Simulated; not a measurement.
# The antisite B_Be in LiBeBO3 (P-1) at charge 0

How does the lattice of LiBeBO3 (P-1) respond to B_Be at charge 0, and which states lie at the filling edge? The model is a cell of 96 host atoms with 1 Be taken out and 1 B put in.

Method: plane-wave PAW DFT, PBEsol; relaxation and single points of a defect supercell.

## Step 1: Starting point

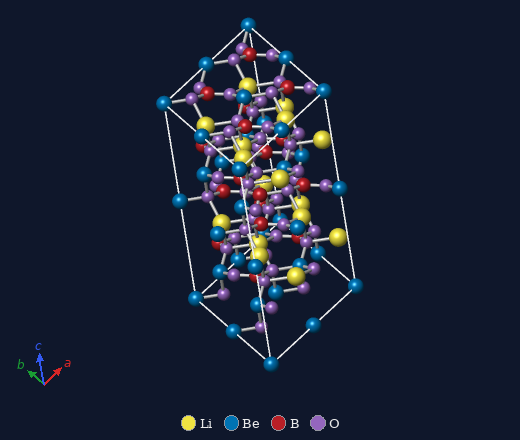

Start, viewed slightly off an axis; lithium yellow, beryllium blue, boron red, oxygen purple. Bonds to atoms that aren't drawn are left out. Some periodic images of atoms are drawn too.

The cell holds 96 atoms: 16 Li, 15 Be, 17 B and 48 O. Cell: a = 9.233 Å, b = 9.349 Å, c = 11.702 Å, α = 68.2°, β = 72.1°, γ = 61.1°. It derives from LiBeBO3 (space group P-1). Nearest the centre at fractional (0.679, 0.364, 0.422): B51 at 0.00 Å, O79 at 1.57 Å, O57 at 1.62 Å, O59 at 1.66 Å, O72 at 1.72 Å, Be64 at 2.34 Å, B18 at 2.60 Å, B53 at 2.65 Å.

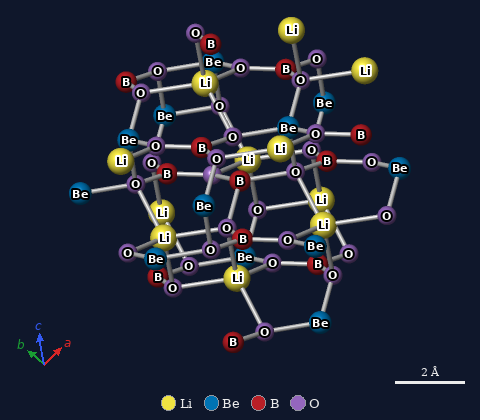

The atoms within 5 Å of the centre.

Screening for the image-charge correction: ε∞ = principal values (2.58, 2.85, 2.88), ε0 = principal values (5.65, 5.83, 6.81), computed on the host (DFPT, PBEsol).

The cell's shortest repeat is 9.2 Å.

The run is spin-polarised, with the moment locked to 1 μB.

## Step 2: Relaxing the atoms, PBEsol

Each atom starts 0.05 Å or so off its site in a random direction. Forces are taken at one point at (¼, ¼, ¼). The electron count is odd, so at least one spin is unpaired; this run locks the moment at 1 μB.

File q0_M1.relax/input.yaml:

```yaml
crystal:
  lattice:
    - [4.61668045, -0.00276014, 0.00357639]
    - [2.2582644, 4.09288163, -0.02612399]
    - [1.79108781, 1.52751063, 5.35662303]
  atoms:
    - { symbol: Li, position: [0.74320248, 0.13002834, 0.66278072] }
    - { symbol: Li, position: [0.25679752, 0.86997166, 0.33721928] }
    - { symbol: Be, position: [0.35708613, 0.72730762, 0.84405118] }
    - { symbol: Be, position: [0.64291387, 0.27269238, 0.15594882] }
    - { symbol: B, position: [0.0697098, 0.40312346, 0.76949273] }
    - { symbol: B, position: [0.9302902, 0.59687654, 0.23050727] }
    - { symbol: O, position: [0.33005692, 0.09934023, 0.76045475] }
    - { symbol: O, position: [0.66994308, 0.90065977, 0.23954525] }
    - { symbol: O, position: [0.1231854, 0.69092262, 0.70788961] }
    - { symbol: O, position: [0.8768146, 0.30907738, 0.29211039] }
    - { symbol: O, position: [0.74216276, 0.42321668, 0.83961375] }
    - { symbol: O, position: [0.25783724, 0.57678332, 0.16038625] }
  supercell: [2, 2, 2]
  defects: [{ substitution: { at: 50, symbol: B } }]
basis:
  ecutwfc: 420
  xc_grid: 2
hamiltonian:
  xc: pbesol
  pseudopotentials: { kind: paw, paw: { folder: soft_1 }, xc_functional: pbe }
kpoints:
  mp_grid: { grid: [1, 1, 1], shift: [0.25, 0.25, 0.25] }
magnetization:
  spin_polarized: true
  initial_magnetization: 1
  spin_locking: { lock_magnetization: hard }
scf:
  occupations: { method: fixed }
  max_iter: 100
output:
  forces: true
  charged_corrections:
    epsilon: [[2.82, -0.01, -0.08], [-0.01, 2.88, -0.01], [-0.08, -0.01, 2.61]]
    static_epsilon: [[5.74, -0.09, 0.01], [-0.09, 5.74, 0.04], [0.01, 0.04, 6.81]]
relax:
  f_tol: 0.02
  max_steps: 80
  random_displacement: { amplitude: 0.05, seed: 4168 }
checkpoint:
  write: "../q0_M1.relax.run"
  compress: false
  write_wavefunctions: true
  write_every: 100000
```

Command:

```bash
> dft run input.yaml --threads 4 --pin off --max-ram 7536MiB --backend cpu --events-out ev --progress --plain --runs-dir out
```

Numbers of over 12 decimals in the logs are rounded to 6 here.

The program printed:

```text
[... repeated set-up lines and file paths are left out, and long positions are rounded to six places ...]
Engine: dft, aarch64-unknown-linux-gnu
Pseudopotentials: kind: paw
Pseudopotential: Li, paw, valence charge 3, recommended cutoff 420 eV (normal), soft_1/Li.paw
Pseudopotential: Be, paw, valence charge 2, recommended cutoff 420 eV (normal), soft_1/Be.paw
Pseudopotential: B, paw, valence charge 3, recommended cutoff 420 eV (normal), soft_1/B.paw
Pseudopotential: O, paw, valence charge 6, recommended cutoff 420 eV (normal), soft_1/O.paw
Functional definition: PBEsol
  exchange = pbesol_x
  correlation = pbesol_c
Crystal: 96 atoms, lattice volume = 811.361 Å³
Basis set: ecut = 420 eV, 15875 PW (Γ), exchange–correlation on 128×128×160 points (8 copies of the dense FFT grid, shifted against one another)
Bands: 305, of which v1, the nominal top of the filled ones, is band 209 counted from 1 (208 counted from 0)
Symmetry: 1 space group operations
k-points: 1
Non-local potential: Li, projectors of the file, l = 0: 3, l = 1: 2, l = 2: 1
Non-local potential: Be, projectors of the file, l = 0: 2, l = 1: 2, l = 2: 1
Non-local potential: B, projectors of the file, l = 0: 2, l = 1: 2, l = 2: 1
Non-local potential: O, projectors of the file, l = 0: 2, l = 1: 2, l = 2: 1
PAW form: soft (Blöchl's): semilocal exchange-correlation on the pseudo side does not see the compensation charge
PAW frozen core: Be, regenerated for the run's functional, and the local potential with it (the file was generated under x = pbe(κ = 0.804, μ = 0.219515), c = pbe(β = 0.066725))
PAW frozen core: B, regenerated for the run's functional, and the local potential with it (the file was generated under x = pbe(κ = 0.804, μ = 0.219515), c = pbe(β = 0.066725))
PAW frozen core: O, regenerated for the run's functional, and the local potential with it (the file was generated under x = pbe(κ = 0.804, μ = 0.219515), c = pbe(β = 0.066725))
PAW one-centre angular grid: Li, 110 points (default); XC on 64 Gauss nodes
PAW one-centre angular grid: Be, 110 points (default); XC on 64 Gauss nodes
PAW one-centre angular grid: B, 110 points (default); XC on 64 Gauss nodes
PAW one-centre angular grid: O, 110 points (default); XC on 64 Gauss nodes
Initial density: superposition of atomic densities (chi_scale 0.1, normalization cell, long waves kept (reshape's long-wave potential 0.09 eV rms))
Starting moments: Σ|m| = 1 μB on 96 of 96 sites
Initial wavefunctions: pseudopotential atomic-orbital guess
Functional: x = pbesol(κ = 0.804, μ = 0.123457), c = pbesol(β = 0.046)
SCF iter   1: F=—  HF=-34257.887159 eV  |F-HF|=—  |Δ(HF+E_count)|=         —  Δρ=5.52e-2 (↑5.42e-2 ↓5.52e-2)  dr2=9.37e1  dr2_m=7.46e-3  M=1.000 μB ∫|m|=1.001 μB  β_m=0.30  ethr=3.10e-3  ⟨swp⟩=5.0  Hψ=1926  notcnv=0  defer=184
preconditioner: auto → Resta (q_TF=auto, 2.442 Å⁻¹)  ε∞=3.3  [insulator: Δε(μ)=0.413 eV  Ē_g=14.662 eV  n_scr=202 (ndim 8)  ℏωp=22.2 eV  f_vac=0.000  ε∞_Penn≈3.3]
spin=Collinear: Resta preconditioning applied to the charge; magnetization (m = ρ↑ − ρ↓) channel mixes plain (no charge-response kernel on spin).
SCF iter   2: F=—  HF=-34239.395519 eV  |F-HF|=—  |Δ(HF+E_count)|=    1.85e1  Δρ=2.94e-2 (↑2.85e-2 ↓2.94e-2)  dr2=2.78e1  dr2_m=8.10e-3  M=1.000 μB ∫|m|=1.004 μB  β_m=0.45  ethr=3.10e-3  ⟨swp⟩=2.5  Hψ=997  notcnv=0  defer=184
SCF iter   3: F=—  HF=-34233.299555 eV  |F-HF|=—  |Δ(HF+E_count)|=    6.10e0  Δρ=1.18e-2 (↑1.18e-2 ↓1.18e-2)  dr2=3.58e0  dr2_m=1.53e-2  M=1.000 μB ∫|m|=1.027 μB  β_m=0.68  ethr=3.10e-3  ⟨swp⟩=3.0  Hψ=935  notcnv=0  defer=184
SCF iter   4: F=—  HF=-34232.685845 eV  |F-HF|=—  |Δ(HF+E_count)|=   6.14e-1  Δρ=2.39e-3 (↑2.39e-3 ↓1.71e-3)  dr2=1.72e-1  dr2_m=5.39e-3  M=1.000 μB ∫|m|=1.057 μB  β_m=0.66  ethr=8.57e-4  ⟨swp⟩=3.0  Hψ=1015  notcnv=0  defer=189
SCF iter   5: F=—  HF=-34232.694677 eV  |F-HF|=—  |Δ(HF+E_count)|=   8.83e-3  Δρ=9.89e-4 (↑9.89e-4 ↓9.42e-4)  dr2=2.47e-2  dr2_m=2.49e-4  M=1.000 μB ∫|m|=1.060 μB  β_m=0.77  ethr=4.13e-5  ⟨swp⟩=3.5  Hψ=818  notcnv=0  defer=189
SCF iter   6: F=—  HF=-34232.710284 eV  |F-HF|=—  |Δ(HF+E_count)|=   1.56e-2  Δρ=4.71e-4 (↑4.71e-4 ↓4.12e-4)  dr2=5.03e-3  dr2_m=2.89e-5  M=1.000 μB ∫|m|=1.062 μB  β_m=0.73  ethr=5.93e-6  ⟨swp⟩=3.0  Hψ=822  notcnv=0  defer=189
SCF iter   7: F=—  HF=-34232.712394 eV  |F-HF|=—  |Δ(HF+E_count)|=   2.11e-3  Δρ=1.41e-4 (↑1.41e-4 ↓1.22e-4)  dr2=5.80e-4  dr2_m=6.74e-6  M=1.000 μB ∫|m|=1.062 μB  β_m=0.73  ethr=1.21e-6  ⟨swp⟩=2.0  Hψ=999  notcnv=0  defer=189
SCF iter   8: F=—  HF=-34232.712489 eV  |F-HF|=—  |Δ(HF+E_count)|=   9.44e-5  Δρ=3.96e-5 (↑3.96e-5 ↓3.79e-5)  dr2=3.85e-5  dr2_m=3.27e-7  M=1.000 μB ∫|m|=1.062 μB  β_m=0.78  ethr=1.39e-7  ⟨swp⟩=2.0  Hψ=809  notcnv=0  defer=189
SCF iter   9: F=—  HF=-34232.712511 eV  |F-HF|=—  |Δ(HF+E_count)|=   2.18e-5  Δρ=2.22e-5 (↑2.22e-5 ↓2.08e-5)  dr2=1.11e-5  dr2_m=5.09e-8  M=1.000 μB ∫|m|=1.062 μB  β_m=0.71  ethr=2.40e-9  ⟨swp⟩=4.0  Hψ=1576  notcnv=0
SCF iter  10: F=-34232.712511 eV  HF=-34232.712511 eV  |F-HF|=2.15e-7  |Δ(HF+E_count)|=   2.42e-7  Δρ=5.49e-6 (↑5.49e-6 ↓4.96e-6)  dr2=7.27e-7  dr2_m=1.56e-8  M=1.000 μB ∫|m|=1.062 μB  ethr=2.40e-9  ⟨swp⟩=3.0  Hψ=1418  notcnv=0
SCF 1 converged in 10 iterations: F = -34232.712511 eV  dr2 = 7.27e-7
  greatest PAW one-centre occupation: 1.000 electrons in one spin orbital (limit 2), on the Li atom at site 12 (counted from 0), in its partial waves of l = 0
relax step   1: F+E_penalty+E_count = -34232.71251111 eV  Δ(F+E_penalty+E_count) = +0.000e0 eV  max|allowed force component| = 6.444e0 eV/Å  Δτ_max = 0.0000 Å  (10 SCF iters, dr2 threshold 1.00e-5 eV, accepted)
[... the SCF cycles and remarks between the steps are left out from here to the last step ...]
relax step   2: F+E_penalty+E_count = -34235.39221383 eV  Δ(F+E_penalty+E_count) = -2.680e0 eV  max|allowed force component| = 3.771e0 eV/Å  Δτ_max = 0.1390 Å  (7 SCF iters, dr2 threshold 1.00e-4 eV, accepted)
relax step   3: F+E_penalty+E_count = -34236.35231439 eV  Δ(F+E_penalty+E_count) = -9.601e-1 eV  max|allowed force component| = 1.903e0 eV/Å  Δτ_max = 0.2000 Å  (7 SCF iters, dr2 threshold 1.00e-4 eV, accepted)
relax step   4: F+E_penalty+E_count = -34237.32816977 eV  Δ(F+E_penalty+E_count) = -9.759e-1 eV  max|allowed force component| = 6.092e-1 eV/Å  Δτ_max = 0.1948 Å  (6 SCF iters, dr2 threshold 1.00e-4 eV, accepted)
relax step   5: F+E_penalty+E_count = -34237.40251881 eV  Δ(F+E_penalty+E_count) = -7.435e-2 eV  max|allowed force component| = 2.709e-1 eV/Å  Δτ_max = 0.0654 Å  (5 SCF iters, dr2 threshold 3.80e-5 eV, accepted)
relax step   6: F+E_penalty+E_count = -34237.42710618 eV  Δ(F+E_penalty+E_count) = -2.459e-2 eV  max|allowed force component| = 1.051e-1 eV/Å  Δτ_max = 0.0298 Å  (5 SCF iters, dr2 threshold 7.52e-6 eV, accepted)
relax step   7: F+E_penalty+E_count = -34237.43317386 eV  Δ(F+E_penalty+E_count) = -6.068e-3 eV  max|allowed force component| = 3.576e-2 eV/Å  Δτ_max = 0.0219 Å  (6 SCF iters, dr2 threshold 1.66e-6 eV, accepted)
SCF iter   1: F=—  HF=-34237.433535 eV  |F-HF|=—  |Δ(HF+E_count)|=         —  Δρ=2.77e-4 (↑2.73e-4 ↓2.77e-4)  dr2=1.30e-3  dr2_m=1.85e-5  M=1.000 μB ∫|m|=1.037 μB  β_m=0.30  ethr=3.35e-6  ⟨swp⟩=5.0  Hψ=1173  notcnv=0  defer=189
SCF iter   2: F=—  HF=-34237.433417 eV  |F-HF|=—  |Δ(HF+E_count)|=   1.17e-4  Δρ=1.96e-4 (↑1.93e-4 ↓1.96e-4)  dr2=6.57e-4  dr2_m=9.46e-6  M=1.000 μB ∫|m|=1.037 μB  β_m=0.65  ethr=3.13e-7  ⟨swp⟩=1.0  Hψ=626  notcnv=0  defer=189
SCF iter   3: F=—  HF=-34237.433346 eV  |F-HF|=—  |Δ(HF+E_count)|=   7.16e-5  Δρ=3.65e-5 (↑3.64e-5 ↓3.65e-5)  dr2=2.72e-5  dr2_m=5.15e-8  M=1.000 μB ∫|m|=1.037 μB  β_m=0.60  ethr=1.58e-7  ⟨swp⟩=2.0  Hψ=778  notcnv=0  defer=176
SCF iter   4: F=—  HF=-34237.434329 eV  |F-HF|=—  |Δ(HF+E_count)|=   9.83e-4  Δρ=1.45e-5 (↑1.45e-5 ↓1.45e-5)  dr2=3.81e-6  dr2_m=1.22e-8  M=1.000 μB ∫|m|=1.037 μB  β_m=0.80  ethr=6.53e-9  ⟨swp⟩=2.0  Hψ=817  notcnv=0  defer=176
SCF iter   5: F=—  HF=-34237.434329 eV  |F-HF|=—  |Δ(HF+E_count)|=   3.65e-7  Δρ=4.84e-6 (↑4.84e-6 ↓4.80e-6)  dr2=4.25e-7  dr2_m=4.17e-10  M=1.000 μB ∫|m|=1.037 μB  β_m=0.72  ethr=9.15e-10  ⟨swp⟩=2.0  Hψ=847  notcnv=0  defer=176
SCF iter   6: F=-34237.434329 eV  HF=-34237.434329 eV  |F-HF|=4.50e-9  |Δ(HF+E_count)|=   6.67e-8  Δρ=1.96e-6 (↑1.96e-6 ↓1.94e-6)  dr2=5.96e-8  dr2_m=2.03e-10  M=1.000 μB ∫|m|=1.037 μB  ethr=2.40e-11  ⟨swp⟩=3.5  Hψ=1419  notcnv=0
SCF 8 converged in 6 iterations: F = -34237.434329 eV  dr2 = 5.96e-8
relax step   8: F+E_penalty+E_count = -34237.43432883 eV  Δ(F+E_penalty+E_count) = -1.155e-3 eV  max|allowed force component| = 1.723e-2 eV/Å  Δτ_max = 0.0071 Å  (6 SCF iters, accepted)
NSCF: frozen V_eff on 1 k-points
the band table was solved once a step of the walk had ended and its energy, with any forces and stress, was formed, with the checks that follow a solve (2968 applications of the Hamiltonian). They found nothing against the state; [...]
SCF converged after 6 iterations
Stability checked in part: among states of this total moment the steps that led to this state did not find it unstable. No probe was made; neither looks for a lower state of another moment (fixed_total_moment; see scf.lower_state_search)
Magnetization: 1.0000 μB (209.0000 up, 208.0000 down)
Absolute magnetization: 1.0366 μB (∫|ρ↑−ρ↓|, with the PAW one-centre terms)
Spin contamination: 0.0016 ħ² per cell (⟨S²⟩ above its minimum at these occupations)
Per-site moments (μB) at R_I (Å): [(-0.000186067, 0.804531), (0.000194879, 0.764511), (-9.872193058660104e-5, 0.648640), [... 93 left out ...]
Free energy (F): -34237.434329 eV
Harris-Foulkes:  -34237.434329 eV  (|F-HF|=4.50e-9)
Internal energy: -34237.434329 eV  (E = F + TS)
E sigma→0 (E₀):  -34237.434329 eV
Fermi energy:    7.132727 (↑ 7.132727, ↓ 3.541417) eV
--- Per-component energies (eV) ---
  E_band       = -2446.378754
  E_kinetic    = 9602.594258
  E_local      = -21673.265312  (includes V_loc(G=0)·N_el)
  E_nonlocal   = 2439.258504
  E_hartree    = 7579.155062
  E_xc         = -4397.888851
  E_vxc        = -5510.047303  (∫ρ·V_xc dr)
  E_paw        = -10064.192810  (= ΣΔE_a)
  E_vpaw       = -2463.274269  (= ΣTr[D̂ρ^β])
  E_aug_tail   = 0.042436  (compensation charges beyond the density's cutoff)
  E_ewald      = -17725.224492
  E_core_change = 2.086875  (= ΣΔE_core)
  E_smearing   = -0.000000  (= −TS)
  E_closure    = 0.000000  (closes the sum)
  Σ components = -34237.434329   (vs F -34237.434329, Δ=0.00e0)
--- Forces (eV/Å), atoms counted from 1 ---
  atom   1  Li     0.00134841     0.00140297     0.00068515
  atom   2  Li     0.00040575    -0.00495059     0.00105363
  [... 15 atoms left out ...]
  atom  18  B     -0.00221007    -0.00115395     0.00439358
  [... 6 atoms left out ...]
  atom  25  Li     0.00210321    -0.00008128    -0.00130194
  [... 25 atoms left out ...]
  atom  51  B      0.00895629     0.00622484     0.00116713
  [... 1 atom left out ...]
  atom  53  B     -0.00376247     0.01406186     0.00392952
  [... 3 atoms left out ...]
  atom  57  O     -0.00534950    -0.01356043    -0.01397293
  [... 1 atom left out ...]
  atom  59  O      0.00351092     0.00483933     0.00107986
  [... 4 atoms left out ...]
  atom  64  Be     0.00259757    -0.00697349    -0.00240996
  [... 7 atoms left out ...]
  atom  72  O     -0.01013211     0.00422571    -0.00559573
  [... 4 atoms left out ...]
  atom  77  B     -0.01481036    -0.00705458     0.00854820
  [... 1 atom left out ...]
  atom  79  O      0.00901720    -0.00267585    -0.00139494
  [... 17 atoms left out ...]
  max |Σ_I F_I| component: 9.31e-5 eV/Å
--- Band table (eV) ---
  k-point 0 ↑: bands = ["-38.2790", "-38.1792", "-38.1269", "-38.0898", [... 297 left out ...] "17.1020", "17.1865", "17.2472", "17.3129"]
  k-point 0 ↓: bands = ["-38.2789", "-38.1790", "-38.1278", "-38.0899", [... 297 left out ...] "17.1400", "17.2340", "17.2680", "17.3519"]
--- Relaxed structure (8 steps of the walk, 8 accepted, 0 SCFs on fresh bases) ---
  F+E_penalty+E_count = -34237.43432883 eV   max|allowed force component| = 1.723e-2 eV/Å
  atoms:
    - { symbol: Li, position: [0.370268, 0.060615, 0.335562] }
    - { symbol: Li, position: [0.134341, 0.436819, 0.168677] }
    [... 15 atoms left out ...]
    - { symbol: B, position: [0.460606, 0.299227, 0.611385] }
    [... 6 atoms left out ...]
    - { symbol: Li, position: [0.369679, 0.563737, 0.324329] }
    [... 25 atoms left out ...]
    - { symbol: B, position: [0.673014, 0.357922, 0.422021] }
    [... 1 atom left out ...]
    - { symbol: B, position: [0.531180, 0.210158, 0.354534] }
    [... 3 atoms left out ...]
    - { symbol: O, position: [0.571546, 0.348730, 0.355080] }
    [... 1 atom left out ...]
    - { symbol: O, position: [0.855147, 0.221931, 0.414058] }
    [... 4 atoms left out ...]
    - { symbol: Be, position: [0.820944, 0.133855, 0.576787] }
    [... 7 atoms left out ...]
    - { symbol: O, position: [0.627452, 0.292705, 0.565124] }
    [... 4 atoms left out ...]
    - { symbol: B, position: [0.534631, 0.688521, 0.388287] }
    [... 1 atom left out ...]
    - { symbol: O, position: [0.665389, 0.528291, 0.387849] }
    [... 17 atoms left out ...]
```

The job ended after 3.1 min (4 threads of Arm Neoverse V1, shared host; peak memory 2.8 GiB).

Step by step:

```csv
step,energy less that of the first step (eV),largest force component (eV/Å)
1,0.0000,6.4443
2,-2.6797,3.7711
3,-3.6398,1.9031
4,-4.6157,0.6092
5,-4.6900,0.2709
6,-4.7146,0.1051
7,-4.7207,0.0358
8,-4.7218,0.0172
```

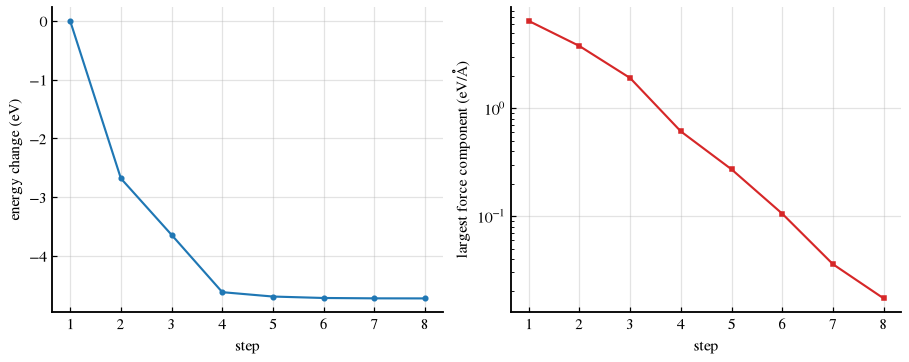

Energy and largest force along the relaxation.

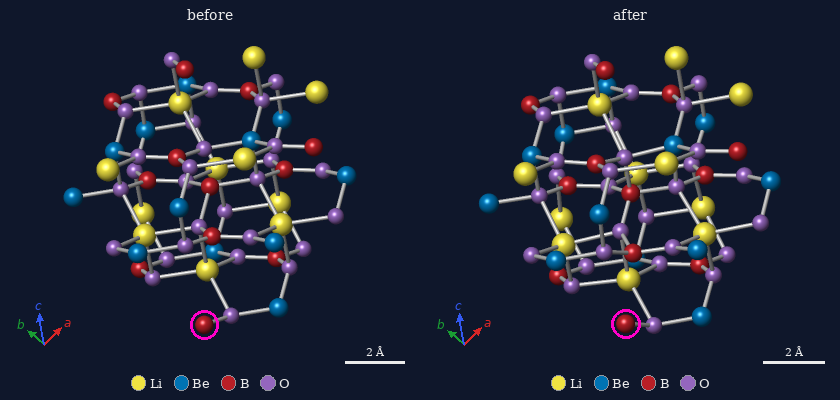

Before and after: the atoms that start within 5 Å of the centre. B6, which moves most, is ringed if it is among them.

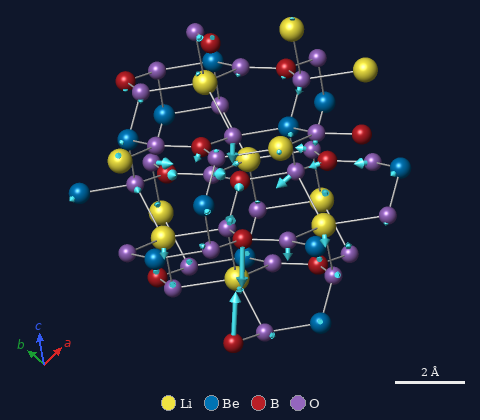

Displacements in the relaxation from the typed sites near the centre, exaggerated, the mean shift taken out; the longest in the cell stands for 0.36 Å.

The atoms that moved most (Å, from the sites as typed, ahead of the random displacement, the mean shift of all atoms taken out):

| atom | dx | dy | dz | length |
| --- | --- | --- | --- | --- |
| B6 | 0.136 | 0.021 | 0.334 | 0.361 |
| B53 | -0.108 | -0.020 | -0.323 | 0.341 |
| O79 | -0.071 | -0.150 | 0.084 | 0.186 |
| O72 | -0.053 | -0.009 | -0.161 | 0.169 |
| O81 | 0.000 | -0.159 | 0.026 | 0.162 |
| O59 | -0.126 | 0.069 | -0.061 | 0.156 |
| O8 | 0.064 | 0.024 | 0.113 | 0.133 |
| O10 | 0.018 | 0.009 | 0.129 | 0.131 |

The largest force component ends at 0.0172 eV/Å, within the tolerance of 0.02 eV/Å. The energy fell by 4.72 eV, counted from the randomly displaced start.

Neighbours of B51 at the end:

```
atom  distance (Å)
 O57         1.441
 O79         1.462
 O59         1.543
 O72         1.552
Be64         2.339
 B18         2.555
 B77         2.633
 B53         2.727
```

(Continued in part 2 of 2.)

[Logs are printed without paths, hosts, clocks, repeated set-up lines and the standing remarks that a program may print on its own settings, such as how far it seeks lower states.]

[Hosts, paths, dates, database ids (printed as entryN), source tags and the programs' standing remarks are cut or masked in the printed files.]

[A defect's name tells the site on which it was built; relaxed atoms can leave that site.]

[For some hosts the program warned that the k-mesh of the response run may be too coarse for force constants and the static dielectric constant; such warnings are not shown here.]
